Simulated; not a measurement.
## Geometry relaxation, with input and output: C2HAlF

The run: geometry relaxation of C2HAlF, multiplicity 2. Method and program: UKS PBE0-D4/def2-TZVP.

Figures and captions count atoms from 1; the log counts them from 0 in places.

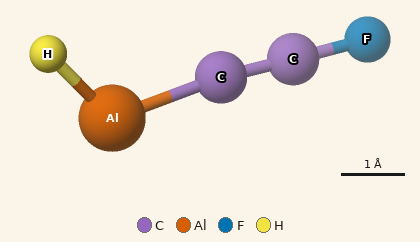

Fig. 1: The starting structure (ball-and-stick view, seen at a tilt). Sticks mark near contacts.

## Input file
```yaml
crystal:
  periodic: [false, false, false]
  atoms:
    - {symbol: C, position_ang: [0.659323, -1.552692, 1.756469]}
    - {symbol: C, position_ang: [0.384465, -0.717477, 0.885966]}
    - {symbol: Al, position_ang: [-0.221595, 0.453745, -0.499369]}
    - {symbol: F, position_ang: [0.956158, -2.409508, 2.659731]}
    - {symbol: H, position_ang: [0.676986, 1.751604, -0.840294]}
basis:
  gaussian: {orbitals: def2-TZVP}
magnetization: {spin_polarized: true, initial_magnetization: 1}
hamiltonian: {xc: pbe0, dispersion: d4}
relax: {f_tol: 0.005, max_steps: 200}
```

Run as:
```bash
dft run in.yaml --threads 2 --pin off --events-out ev --progress --plain --max-ram 4352MiB
```

## Output
```
Functional definition: PBE0
  name "PBE0"
  cite "Adamo & Barone, J. Chem. Phys. 110, 6158 (1999) doi:10.1063/1.478522"
  cite "Perdew, Burke & Ernzerhof, Phys. Rev. Lett. 77, 3865 (1996) doi:10.1103/PhysRevLett.77.3865"
  parent pbe
  parameter a = 0.25
  parameter kappa = 0.804
  parameter beta = 0.06672455060314922
  exchange = (1 - a)*pbe_x(kappa = kappa, mu = beta*pi^2/3) + a*exact_x
  correlation = pbe_c(beta = beta)
839 factors; their error is unknown
mean field evaluation 1: about -11387.3315 eV, gradient 3.7e1 eV
mean field evaluation 2: about -11379.1108 eV, gradient 5.0e1 eV
mean field evaluation 4: about -11393.8337 eV, gradient 5.4e0 eV
mean field evaluation 8: about -11394.0102 eV, gradient 1.9e-1 eV
mean field evaluation 16: about -11394.0103 eV, gradient 5.0e-4 eV
mean field -11394.01034863 eV, -418.7221571746 hartree, gradient 1.7e-5 eV, S^2 0.752695; 0 other end points of the search recorded, 0 dependent functions left out
the calculation of the forces begins
reference -11394.01037577 eV, -418.7221581720 hartree; 18, 17 occupied and 118, 119 virtual orbitals, 839 factors
relax step   1: F+E_penalty+E_count = -11394.08457274 eV  Δ(F+E_penalty+E_count) = +0.000e0 eV  max|allowed force component| = 1.526e0 eV/Å  Δτ_max = 0.0000 Å  (38 SCF iters, accepted)
these checks for a lower state are left out or cut short: starts, cluster_reference, orbital_swaps, neighbouring_geometries, increment
839 factors; their error is unknown
mean field -11394.04798875 eV, -418.7235404236 hartree, gradient 2.4e-5 eV, S^2 0.752448; 0 other end points of the search recorded, 0 dependent functions left out
the calculation of the forces begins
reference -11394.04801588 eV, -418.7235414203 hartree; 18, 17 occupied and 118, 119 virtual orbitals, 839 factors
relax step   2: F+E_penalty+E_count = -11394.12263010 eV  Δ(F+E_penalty+E_count) = -3.806e-2 eV  max|allowed force component| = 1.718e-1 eV/Å  Δτ_max = 0.0296 Å  (39 SCF iters, accepted)
these checks for a lower state are left out or cut short: starts, cluster_reference, orbital_swaps, neighbouring_geometries, increment
839 factors; their error is unknown
mean field evaluation 32: about -11394.0487 eV, gradient 1.8e-1 eV
mean field -11394.04877699 eV, -418.7235693908 hartree, gradient 1.6e-5 eV, S^2 0.752421; 0 other end points of the search recorded, 0 dependent functions left out
the calculation of the forces begins
reference -11394.04880411 eV, -418.7235703873 hartree; 18, 17 occupied and 118, 119 virtual orbitals, 839 factors
relax step   3: F+E_penalty+E_count = -11394.12347714 eV  Δ(F+E_penalty+E_count) = -8.470e-4 eV  max|allowed force component| = 4.425e-2 eV/Å  Δτ_max = 0.0046 Å  (39 SCF iters, accepted)
these checks for a lower state are left out or cut short: starts, cluster_reference, orbital_swaps, neighbouring_geometries, increment
839 factors; their error is unknown
mean field -11394.04881395 eV, -418.7235707489 hartree, gradient 1.8e-5 eV, S^2 0.752421; 0 other end points of the search recorded, 0 dependent functions left out
the calculation of the forces begins
reference -11394.04884106 eV, -418.7235717452 hartree; 18, 17 occupied and 118, 119 virtual orbitals, 839 factors
relax step   4: F+E_penalty+E_count = -11394.12353437 eV  Δ(F+E_penalty+E_count) = -5.722e-5 eV  max|allowed force component| = 6.957e-3 eV/Å  Δτ_max = 0.0017 Å  (31 SCF iters, accepted)
these checks for a lower state are left out or cut short: starts, cluster_reference, orbital_swaps, neighbouring_geometries, increment
839 factors; their error is unknown
mean field -11394.04882219 eV, -418.7235710519 hartree, gradient 1.5e-5 eV, S^2 0.752418; 0 other end points of the search recorded, 0 dependent functions left out
the calculation of the forces begins
reference -11394.04884930 eV, -418.7235720480 hartree; 18, 17 occupied and 118, 119 virtual orbitals, 839 factors
relax step   5: F+E_penalty+E_count = -11394.12354382 eV  Δ(F+E_penalty+E_count) = -9.451e-6 eV  max|allowed force component| = 5.916e-3 eV/Å  Δτ_max = 0.0012 Å  (30 SCF iters, accepted)
these checks for a lower state are left out or cut short: starts, cluster_reference, orbital_swaps, neighbouring_geometries, increment
839 factors; their error is unknown
mean field -11394.04885266 eV, -418.7235721716 hartree, gradient 1.6e-5 eV, S^2 0.752407; 0 other end points of the search recorded, 0 dependent functions left out
the calculation of the forces begins
reference -11394.04887975 eV, -418.7235731673 hartree; 18, 17 occupied and 118, 119 virtual orbitals, 839 factors
relax step   6: F+E_penalty+E_count = -11394.12357337 eV  Δ(F+E_penalty+E_count) = -2.955e-5 eV  max|allowed force component| = 1.441e-3 eV/Å  Δτ_max = 0.0065 Å  (39 SCF iters, accepted)
839 factors; their error is unknown
mean field evaluation 64: about -11394.0162 eV, gradient 6.5e-2 eV
```

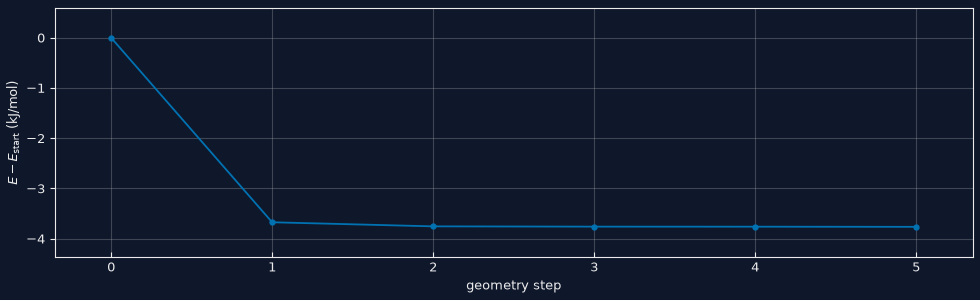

Fig. 2: Progress of the relaxation, step by step (the first geometry is step 0 here and step 1 in the log).

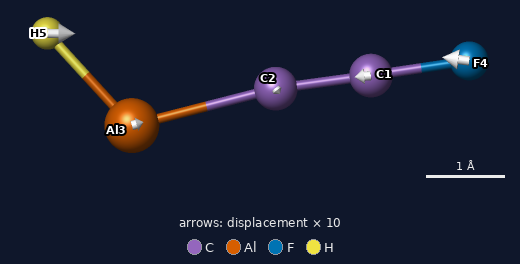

Fig. 3: The starting structure with the displacements as white arrows, magnified 10 times (ball-and-stick view, seen on its broad side). The two geometries are laid on each other by the best rigid fit. Over 5 geometry steps the energy falls by 3.76 kJ/mol. The largest force component goes from 1.5 to 0.0014 eV/Å. H5 moves most after the best rigid fit: 0.036 Å. Largest moves by element: H 0.036 Å, F 0.035 Å, C 0.021 Å, Al 0.016 Å. Among the contacts that change: C1–C2 1.237 → 1.212 Å, Al3–H5 1.615 → 1.597 Å, C1–F4 1.280 → 1.267 Å, C2–Al3 1.913 → 1.900 Å. (Atoms are counted from 1 in the order of the input.)

```
mean field -11394.04885266 eV, -418.7235721716 hartree, gradient 4.0e-5 eV, S^2 0.752407; 1 other end points of the search recorded, 0 dependent functions left out
the calculation of the forces begins
reference -11394.04887975 eV, -418.7235731672 hartree; 18, 17 occupied and 118, 119 virtual orbitals, 839 factors
Total energy: -11394.12360046 eV, -418.7263191027 hartree
Atom 0 at     0.655461    -1.537870     1.741554 Å, force    -0.001441    -0.000474    -0.000411 eV/Å
Atom 1 at     0.378913    -0.723968     0.887625 Å, force    -0.000714     0.000416    -0.000728 eV/Å
Atom 2 at    -0.216112     0.444365    -0.488062 Å, force     0.000206    -0.000983     0.000786 eV/Å
Atom 3 at     0.956593    -2.381692     2.637929 Å, force     0.001335    -0.000234     0.000913 eV/Å
Atom 4 at     0.680482     1.724836    -0.816543 Å, force     0.000614     0.001274    -0.000560 eV/Å
Dipole moment:    -0.072099    -0.049856    -0.015450 e Å
```

## Trajectory as extended XYZ (Å, eV, eV/Å), 6 frames, from step=1 to step=6
```
5
Properties=species:S:1:pos:R:3:forces:R:3 step=1 energy=-11394.08457
C     0.6593   -1.5527    1.7565   -0.3782   1.1204  -1.1783
C     0.3845   -0.7175    0.8860    0.4808  -1.4622   1.5260
Al   -0.2216    0.4537   -0.4994    0.1662   0.0366   0.0972
F     0.9562   -2.4095    2.6597   -0.1591   0.4796  -0.4991
H     0.6770    1.7516   -0.8403   -0.1097  -0.1744   0.0542
5
Properties=species:S:1:pos:R:3:forces:R:3 step=2 energy=-11394.12263
C     0.6568   -1.5385    1.7433    0.0343  -0.1040   0.1053
C     0.3875   -0.7199    0.8902   -0.0171  -0.0236   0.0078
Al   -0.2185    0.4452   -0.4903    0.0563  -0.0190   0.0575
F     0.9522   -2.3897    2.6410   -0.0521   0.1685  -0.1718
H     0.6774    1.7285   -0.8217   -0.0214  -0.0220   0.0011
5
Properties=species:S:1:pos:R:3:forces:R:3 step=3 energy=-11394.12348
C     0.6562   -1.5384    1.7428    0.0160  -0.0439   0.0443
C     0.3868   -0.7208    0.8905   -0.0231   0.0326  -0.0414
Al   -0.2153    0.4444   -0.4872    0.0128  -0.0156   0.0218
F     0.9515   -2.3866    2.6381   -0.0060   0.0268  -0.0248
H     0.6760    1.7271   -0.8217    0.0004   0.0001   0.0001
5
Properties=species:S:1:pos:R:3:forces:R:3 step=4 energy=-11394.12353
C     0.6559   -1.5383    1.7424    0.0017   0.0014  -0.0021
C     0.3856   -0.7209    0.8898   -0.0070  -0.0029  -0.0013
Al   -0.2150    0.4438   -0.4865    0.0022   0.0016   0.0001
F     0.9522   -2.3852    2.6375    0.0023  -0.0006   0.0031
H     0.6766    1.7263   -0.8206    0.0008   0.0004   0.0002
5
Properties=species:S:1:pos:R:3:forces:R:3 step=5 energy=-11394.12354
C     0.6557   -1.5383    1.7423    0.0013   0.0049  -0.0048
C     0.3845   -0.7214    0.8894   -0.0046  -0.0059   0.0027
Al   -0.2150    0.4438   -0.4866    0.0006   0.0035  -0.0025
F     0.9529   -2.3846    2.6375    0.0021  -0.0023   0.0041
H     0.6772    1.7262   -0.8201    0.0006  -0.0002   0.0006
5
Properties=species:S:1:pos:R:3:forces:R:3 step=6 energy=-11394.12357
C     0.6555   -1.5379    1.7416   -0.0014  -0.0005  -0.0004
C     0.3789   -0.7240    0.8876   -0.0007   0.0004  -0.0007
Al   -0.2161    0.4444   -0.4881    0.0002  -0.0010   0.0008
F     0.9566   -2.3817    2.6379    0.0013  -0.0002   0.0009
H     0.6805    1.7248   -0.8165    0.0006   0.0013  -0.0006
```

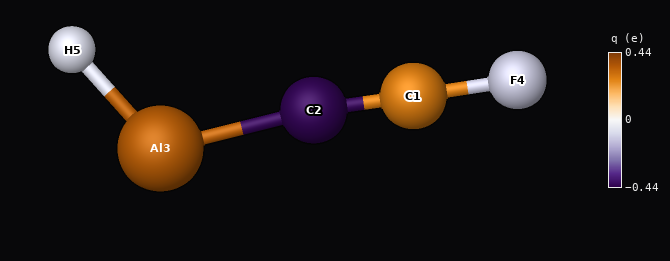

Fig. 4: Mulliken charges, as the colour of each atom (ball-and-stick view, seen on its broad side; atoms are numbered from 1 in the order of the input). By element: C −0.42 to +0.27, Al +0.33, F −0.11 and H −0.08 e.

## Key numbers

- outcome: converged
- total energy: −11394.1236 eV
- mean-field energy: −11394.0489 eV
- dispersion energy: −0.0747 eV
- ⟨S²⟩: 0.752
- SCF solution under orbital rotations: stable
- largest force (length of the vector) at the end: 0.002 eV/Å
- dipole moment: 0.43 D
- hardware: 2 threads of Arm Neoverse V1, 23 GiB of memory available, shared host
- wall time: 26 s (CPU time 49 s)
- peak memory: 0.27 GiB
